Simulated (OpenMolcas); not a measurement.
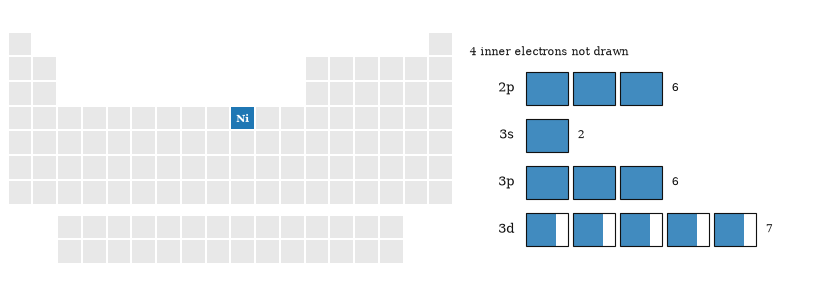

Left, the place of nickel in the periodic table; right, the outer shells of the leading configuration of the lowest level: a box for each of the 2l + 1 orbitals, shaded by the share of the shell that is filled, with the electron count at the right.

## Multiconfigurational calculation, with input and output: Ni³⁺

System: Ni³⁺, among 3 point charges of −2 e at 1.99 Å, trigonal planar (D3h), whose field is part of the energies.
Method: state-averaged CASSCF, active space 7 electrons in the shell 3d, basis ANO-RCC-VDZP, DKH2 scalar Hamiltonian, spin-orbit coupling by RASSI with atomic mean-field integrals (OpenMolcas).

The input:
```
&GATEWAY
Coord
1

Ni 0.0 0.0 0.0
Basis=ANO-RCC-VDZP
Group=NoSym
NoMove
AngMom=0.0 0.0 0.0
AMFI
XField
3 Angstrom 0
1.990000 0.000000 0.000000 -2.000000
-0.995000 1.723391 0.000000 -2.000000
-0.995000 -1.723391 0.000000 -2.000000
&SEWARD
&RASSCF
FileOrb=start.orb
Symmetry=1
Spin=4
nActEl=7 0 0
Inactive=9
Ras2=5
CIRoot=10 10 1
SDav=10
CIMx=300
Iter=120 100
PrWF=0.3
OrbListing=Nothing
MaxOrb=0
>>> COPY $Project.JobIph JOB001
&RASSCF
FileOrb=start.orb
Symmetry=1
Spin=2
nActEl=7 0 0
Inactive=9
Ras2=5
CIRoot=40 40 1
SDav=40
CIMx=300
Iter=120 100
PrWF=0.3
OrbListing=Nothing
MaxOrb=0
>>> COPY $Project.JobIph JOB002
&RASSI
NrOfJobIphs=2 10 40
1 2 3 4 5 6 7 8 9 10
1 2 3 4 5 6 7 8 9 10 11 12 13 14 15 16 17 18 19 20 21 22 23 24 25 26 27
28 29 30 31 32 33 34 35 36 37 38 39 40
IphNames
JOB001
JOB002
EJob
SpinOrbit
DIPRint=1.0
SOCoupling=1000.0
Subsets=2
Property=9
'ANGMOM' 1 'ANGMOM' 2 'ANGMOM' 3 'MLTPL  1' 1 'MLTPL  1' 2 'MLTPL  1' 3
'AMFI' 1 'AMFI' 2 'AMFI' 3
SOProperty=3
'ANGMOM' 1 'ANGMOM' 2 'ANGMOM' 3
```

The file start.orb holds starting orbitals from an earlier step. A driver script formed the levels outside the program, from RASSI's spin-orbit matrix and the active-space energies, averaged over the components of each term or state.

Hardware: 1 thread of Arm Neoverse V1, 24 GiB of memory available, shared host.

Run as:
```bash
OMP_NUM_THREADS=1 MOLCAS_MEM=1689 MOLCAS_PROJECT=a pymolcas a.inp > a.log  # once for each step of the input, in one work folder
```

The program's output (extracts):
```
--- SEWARD ---
Basis set label: NI.ANO-RCC...5S4P2D1F.

      Electronic valence basis set:
      ------------------
      Associated Effective Charge  28.000000 au
      Associated Actual Charge     28.000000 au
      Nuclear Model: Point charge

      Shell  nPrim  nBasis  Cartesian Spherical Contaminant
         s      21       5        X
         p      15       4        X
         d      10       2                 X
         f       6       1                 X
                  Relativistic Douglas-Kroll-Hess integrals:
                    - DKH order of Hamiltonian: 2
                    - DKH order of Properties : 0
                  Atomic mean-field integrals
--- RASSCF ---
Wave function specifications:
      -----------------------------

      Number of closed shell electrons          18
      Number of electrons in active shells       7
      Max number of holes in RAS1 space          0
      Max nr of electrons in RAS3 space          0
      Number of inactive orbitals                9
      Number of active orbitals                  5
      Number of secondary orbitals              20
      Spin quantum number                      1.5
      State symmetry                             1
Orbital specifications:
      -----------------------

      Symmetry species                           1
                                                 a
      Frozen orbitals                            0
      Inactive orbitals                          9
      Active orbitals                            5
      RAS1 orbitals                              0
      RAS2 orbitals                              5
      RAS3 orbitals                              0
      Secondary orbitals                        20
      Deleted orbitals                           0
      Number of basis functions                 34
      Number of CSFs                            10
      Number of root(s) required                10
      Iter CI   SX   CI       RASSCF       Energy    max ROT     max BLB   max BLB  Level Ln srch  Step   QN
          iter iter root      energy       change     param      element    value   shift minimum  type update
 Nr of preliminary CI iterations:   1
      Total energies have been shifted. Add                -1000.00 au
        1   1    7    0  -521.31356324    0.00E+00  -1.65E-01*  14  27 1  6.62E-01*  0.00   0.00    SX    NO
        2   1    8    0  -521.62908878   -3.16E-01* -8.30E-02    9  22 1  4.34E-01*  0.00   0.00    SX    NO
        3   1    7    0  -521.66921252   -4.01E-02* -6.46E-02    7  20 1 -2.36E-01*  0.00   0.00    SX    NO
        4   1    7    0  -521.69115249   -2.19E-02* -4.91E-02    9  22 1  1.88E-01*  0.00   0.00    SX    NO
        5   1    7    0  -521.69988597   -8.73E-03* -1.98E-02    7  20 1 -1.43E-01*  0.00   0.56    LS   YES
        6   1    6    0  -521.71558437   -1.57E-02*  2.35E-03   13  26 1  1.12E-02*  0.00   1.10    QN   YES
        7   1    5    0  -521.71572375   -1.39E-04*  1.23E-04    9  22 1  1.00E-03*  0.00   0.97    QN   YES
        8   1    4    0  -521.71572406   -3.12E-07* -1.54E-05    9  22 1  1.08E-04*  0.00   1.08    QN   YES
        9   1    3    0  -521.71572407   -4.76E-09  -3.16E-06   12  16 1 -3.91E-06   0.00   0.99    QN   YES
      Convergence after  9 iterations
       10   1    3    0  -521.71572407   -2.84E-11  -3.16E-06   12  16 1  4.86E-07   0.00   0.99    QN   YES
      Natural orbitals and occupation numbers for root  1
      sym 1:   1.081994   1.918006   1.000000   1.918006   1.081994
      Natural orbitals and occupation numbers for root  2
      sym 1:   1.000000   1.203197   1.796803   1.796803   1.203197
      Natural orbitals and occupation numbers for root  3
      sym 1:   1.000000   1.796803   1.796803   1.203197   1.203197
::    RASSCF root number  1 Total energy:  -1521.75758903
::    RASSCF root number  2 Total energy:  -1521.75398960
::    RASSCF root number  3 Total energy:  -1521.75398959
::    RASSCF root number  4 Total energy:  -1521.74298671
::    RASSCF root number  5 Total energy:  -1521.74298670
::    RASSCF root number  6 Total energy:  -1521.73590857
::    RASSCF root number  7 Total energy:  -1521.73590548
::    RASSCF root number  8 Total energy:  -1521.65849789
::    RASSCF root number  9 Total energy:  -1521.65849789
::    RASSCF root number 10 Total energy:  -1521.61688922
--- RASSCF ---
Wave function specifications:
      -----------------------------

      Number of closed shell electrons          18
      Number of electrons in active shells       7
      Max number of holes in RAS1 space          0
      Max nr of electrons in RAS3 space          0
      Number of inactive orbitals                9
      Number of active orbitals                  5
      Number of secondary orbitals              20
      Spin quantum number                      0.5
      State symmetry                             1
Orbital specifications:
      -----------------------

      Symmetry species                           1
                                                 a
      Frozen orbitals                            0
      Inactive orbitals                          9
      Active orbitals                            5
      RAS1 orbitals                              0
      RAS2 orbitals                              5
      RAS3 orbitals                              0
      Secondary orbitals                        20
      Deleted orbitals                           0
      Number of basis functions                 34
      Number of CSFs                            40
      Number of root(s) required                40
      Iter CI   SX   CI       RASSCF       Energy    max ROT     max BLB   max BLB  Level Ln srch  Step   QN
          iter iter root      energy       change     param      element    value   shift minimum  type update
 Nr of preliminary CI iterations:   1
      Total energies have been shifted. Add                -1000.00 au
        1   1    6    0  -521.57645548    0.00E+00   6.02E-03   12  25 1 -1.70E-02*  0.00   0.00    SX    NO
        2   1    6    0  -521.57668741   -2.32E-04* -3.76E-03    9  20 1 -1.69E-02*  0.00   0.00    SX    NO
        3   1    6    0  -521.57674544   -5.80E-05* -3.23E-03    9  20 1  1.14E-02*  0.00   0.00    SX    NO
        4   1    6    0  -521.57678088   -3.54E-05* -2.59E-03    9  20 1 -9.58E-03*  0.00   0.00    SX    NO
        5   1    6    0  -521.57680463   -2.37E-05* -1.16E-03    9  20 1  7.73E-03*  0.00   0.55    LS   YES
        6   1    4    0  -521.57685033   -4.57E-05* -8.20E-06   12  25 1 -3.79E-05   0.00   1.01    QN   YES
        7   1    3    0  -521.57685033   -1.66E-09  -3.71E-07    8  21 1 -3.40E-06   0.00   1.03    QN   YES
      Convergence after  7 iterations
        8   1    3    0  -521.57685033   -8.41E-12  -3.71E-07    9  20 1 -5.34E-07   0.00   1.03    QN   YES
      Natural orbitals and occupation numbers for root  1
      sym 1:   1.147047   1.705950   1.294091   1.705869   1.147044
      Natural orbitals and occupation numbers for root  2
      sym 1:   1.147044   1.705869   1.294091   1.705950   1.147047
      Natural orbitals and occupation numbers for root  3
      sym 1:   1.525977   1.500000   1.237012   1.500000   1.237012
::    RASSCF root number  1 Total energy:  -1521.65745403
::    RASSCF root number  2 Total energy:  -1521.65745403
::    RASSCF root number  3 Total energy:  -1521.65364270
::    RASSCF root number  4 Total energy:  -1521.65359765
::    RASSCF root number  5 Total energy:  -1521.64953422
::    RASSCF root number  6 Total energy:  -1521.64953422
::    RASSCF root number  7 Total energy:  -1521.64612357
::    RASSCF root number  8 Total energy:  -1521.64612357
::    RASSCF root number  9 Total energy:  -1521.64542452
::    RASSCF root number 10 Total energy:  -1521.64289715
::    RASSCF root number 11 Total energy:  -1521.64289715
::    RASSCF root number 12 Total energy:  -1521.62935872
::    RASSCF root number 13 Total energy:  -1521.62935871
::    RASSCF root number 14 Total energy:  -1521.62412997
::    RASSCF root number 15 Total energy:  -1521.62412997
::    RASSCF root number 16 Total energy:  -1521.62400876
::    RASSCF root number 17 Total energy:  -1521.61346098
::    RASSCF root number 18 Total energy:  -1521.61343510
::    RASSCF root number 19 Total energy:  -1521.61221461
::    RASSCF root number 20 Total energy:  -1521.60820492
::    RASSCF root number 21 Total energy:  -1521.60820492
::    RASSCF root number 22 Total energy:  -1521.60305846
::    RASSCF root number 23 Total energy:  -1521.60305846
::    RASSCF root number 24 Total energy:  -1521.60175998
::    RASSCF root number 25 Total energy:  -1521.60055616
::    RASSCF root number 26 Total energy:  -1521.60055616
::    RASSCF root number 27 Total energy:  -1521.59488416
::    RASSCF root number 28 Total energy:  -1521.59488415
::    RASSCF root number 29 Total energy:  -1521.52608689
::    RASSCF root number 30 Total energy:  -1521.52602821
--- RASSI ---
SPIN-FREE ENERGIES:
  (Shifted by EMIN (a.u.) =      -1521.7575890317)

 SF State       Relative EMIN(au)   Rel lowest level(eV)    D:o, cm**(-1)      L_eff

     1             0.0000000000        0.0000000000              0.0000         3.0
     2             0.0035994360        0.0979456446            789.9849         2.9
     3             0.0035994372        0.0979456753            789.9851         2.9
     4             0.0146023235        0.3973494643           3204.8396         3.0
     5             0.0146023271        0.3973495619           3204.8404         3.0
     6             0.0216804647        0.5899554993           4758.3120         3.0
     7             0.0216835516        0.5900394987           4758.9895         3.0
     8             0.0990911411        2.6964073149          21747.9917         1.1
     9             0.0990911443        2.6964074015          21747.9924         1.1
    11             0.1001350047        2.7248122892          21977.0932         4.1
    12             0.1001350047        2.7248122892          21977.0932         4.1
    13             0.1039463291        2.8285237100          22813.5823         4.0
    14             0.1039913791        2.8297495834          22823.4696         4.0
    15             0.1080548069        2.9403210873          23715.2889         4.0
    16             0.1080548087        2.9403211342          23715.2893         4.0
    17             0.1114654612        3.0331297188          24463.8410         3.9
    18             0.1114654620        3.0331297406          24463.8412         3.9
    19             0.1121645162        3.0521519734          24617.2658         3.9
    20             0.1146918816        3.1209250907          25171.9584         5.0
    21             0.1146918816        3.1209250907          25171.9584         5.0
    22             0.1282303167        3.4893246754          28143.3015         1.7
    23             0.1282303178        3.4893247048          28143.3017         1.7
    24             0.1334590651        3.6316061693          29290.8791         4.9
    25             0.1334590651        3.6316061693          29290.8791         4.9
    26             0.1335802722        3.6349043816          29317.4810         1.2
    10             0.1406998160        3.8286370370          30880.0402         1.1
    27             0.1441280528        3.9219241126          31632.4512         4.9
    28             0.1441539278        3.9226282093          31638.1302         4.9
    29             0.1453744213        3.9558395287          31905.9975         2.1
    30             0.1493841120        4.0649487703          32786.0229         4.5
    31             0.1493841140        4.0649488257          32786.0234         4.5
    32             0.1545305700        4.2049910259          33915.5399         4.9
    33             0.1545305727        4.2049911003          33915.5405         4.9
    34             0.1558290517        4.2403245147          34200.5237         4.8
    35             0.1570328684        4.2730820356          34464.7309         2.8
    36             0.1570328684        4.2730820356          34464.7309         2.8
    37             0.1627048758        4.4274252201          35709.5926         1.7
    38             0.1627048777        4.4274252706          35709.5930         1.7
    39             0.2315021452        6.2994942906          50808.8480         3.0
    40             0.2315608189        6.3010908822          50821.7254         3.0
Eigenvalues of complex Hamiltonian:
   -----------------------------------
  (Shifted by EMIN (a.u.) =      -1521.7575890317)

 SO State       Relative EMIN(au)   Rel lowest level(eV)    D:o, cm**(-1)     J-value

     1            -0.0038182922        0.0000000000              0.0000         4.3
     2            -0.0038182922        0.0000000000              0.0000         4.3
     3            -0.0027434252        0.0292486210            235.9060         4.0
     4            -0.0027434252        0.0292486210            235.9060         4.0
     5             0.0007433936        0.1241297932           1001.1743         3.4
     6             0.0007433936        0.1241297932           1001.1743         3.4
     7             0.0042519373        0.2196021320           1771.2106         2.8
     8             0.0042519373        0.2196021320           1771.2106         2.8
     9             0.0042849191        0.2204996129           1778.4493         3.3
    10             0.0042849191        0.2204996129           1778.4493         3.3
    11             0.0076834719        0.3129789443           2524.3454         2.1
    12             0.0076834719        0.3129789443           2524.3454         2.1
    13             0.0100329994        0.3769128453           3040.0071         2.9
    14             0.0100329994        0.3769128453           3040.0071         2.9
    15             0.0132440234        0.4642892607           3744.7454         2.8
    16             0.0132440234        0.4642892607           3744.7454         2.8
    17             0.0159381076        0.5375990243           4336.0286         1.7
    18             0.0159381076        0.5375990243           4336.0286         1.7
    19             0.0160765458        0.5413661218           4366.4122         2.7
    20             0.0160765458        0.5413661218           4366.4122         2.7
    21             0.0186531529        0.6114791710           4931.9121         2.3
    22             0.0186531529        0.6114791710           4931.9121         2.3
    23             0.0203840440        0.6585791190           5311.7988         1.7
    24             0.0203840440        0.6585791190           5311.7988         1.7
    25             0.0240791525        0.7591281435           6122.7814         1.6
    26             0.0240791525        0.7591281435           6122.7814         1.6
    27             0.0272688632        0.8459245927           6822.8420         1.3
    28             0.0272688632        0.8459245927           6822.8420         1.3
    29             0.0970334766        2.7443164339          22134.4048         1.3
    30             0.0970334766        2.7443164339          22134.4048         1.3
    31             0.0977215337        2.7630394206          22285.4158         1.9
    32             0.0977215337        2.7630394206          22285.4158         1.9
    33             0.0977353039        2.7634141269          22288.4381         1.8
    34             0.0977353039        2.7634141269          22288.4381         1.8
    35             0.0986678025        2.7887887085          22493.0979         1.8
    36             0.0986678025        2.7887887085          22493.0979         1.8
    37             0.0988515423        2.7937885217          22533.4241         2.8
    38             0.0988515423        2.7937885217          22533.4241         2.8
    39             0.1000735066        2.8270398643          22801.6142         1.4
    40             0.1000735066        2.8270398643          22801.6142         1.4
    41             0.1024334815        2.8912580542          23319.5689         3.6
Weights of the five most important spin-orbit-free states for each spin-orbit state.

 SO State  Total energy (au)           Spin-free states, spin, and weights
 -------------------------------------------------------------------------------------------------------
    1        -0.003818       1 1.5  0.6849    2 1.5  0.1540    3 1.5  0.1540    4 1.5  0.0022    5 1.5  0.0022
    2        -0.003818       1 1.5  0.6849    2 1.5  0.1540    3 1.5  0.1540    4 1.5  0.0022    5 1.5  0.0022
    3        -0.002743       1 1.5  0.6347    3 1.5  0.1741    2 1.5  0.1741    4 1.5  0.0074    5 1.5  0.0074
    4        -0.002743       1 1.5  0.6347    3 1.5  0.1741    2 1.5  0.1741    4 1.5  0.0074    5 1.5  0.0074
    5         0.000743       2 1.5  0.4645    3 1.5  0.4645    4 1.5  0.0338    5 1.5  0.0338   16 0.5  0.0010
    6         0.000743       2 1.5  0.4645    3 1.5  0.4645    4 1.5  0.0338    5 1.5  0.0338   16 0.5  0.0010
    7         0.004252       1 1.5  0.3613    2 1.5  0.2879    3 1.5  0.2879    4 1.5  0.0301    5 1.5  0.0301
    8         0.004252       1 1.5  0.3613    2 1.5  0.2879    3 1.5  0.2879    4 1.5  0.0301    5 1.5  0.0301
    9         0.004285       3 1.5  0.4683    2 1.5  0.4683    1 1.5  0.0350    4 1.5  0.0136    5 1.5  0.0136
   10         0.004285       3 1.5  0.4683    2 1.5  0.4683    1 1.5  0.0350    4 1.5  0.0136    5 1.5  0.0136
   11         0.007683       3 1.5  0.3531    2 1.5  0.3531    1 1.5  0.2757    4 1.5  0.0080    5 1.5  0.0080
   12         0.007683       3 1.5  0.3531    2 1.5  0.3531    1 1.5  0.2757    4 1.5  0.0080    5 1.5  0.0080
```

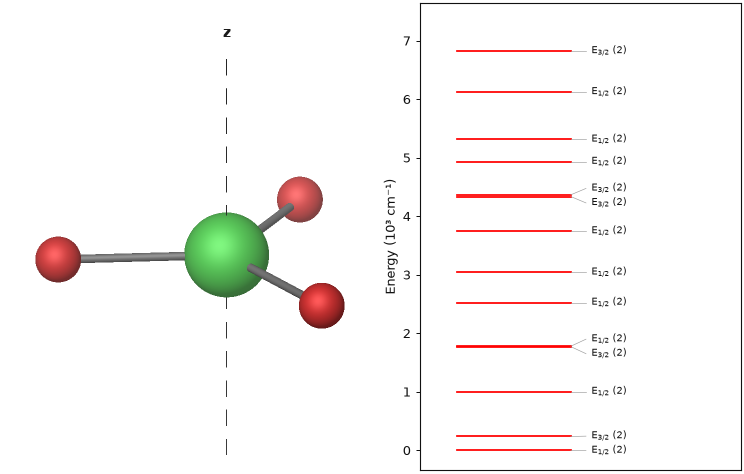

Ni³⁺ (3d⁷) among 3 point charges of −2 e at 1.99 Å, arranged as: trigonal planar (D3h), with its levels. Labels give the representation in O, Td, D4 or D3 as the site allows (double group for half-integer spin) where it could be assigned and, in brackets, the degeneracy; spin-free states, where drawn, share the zero of the spin-orbit levels. The ground level is E₁/₂, a Kramers doublet, 100 % from states of spin multiplicity 4. Its principal g values are 1.77, 6.45 and 6.45, easy-plane. The next level lies at 236 cm⁻¹ (E₃/₂).

Key numbers:

| quantity | value |
| --- | --- |
| outcome | converged |
| energy of the lowest spin-free term | −1521.75759 hartree |
| energy of the lowest spin-orbit level | −1521.76141 hartree |
| largest spread among components of a term | 0.0 cm⁻¹ |
| wall time | 11 s |

Notes:

Without dynamic correlation the splittings between terms come out too large, often by 20 to 50 %. Caveats: point charges lack covalency, field too small at true ligand charges; small active space favours high spin, ground spin may be wrong.
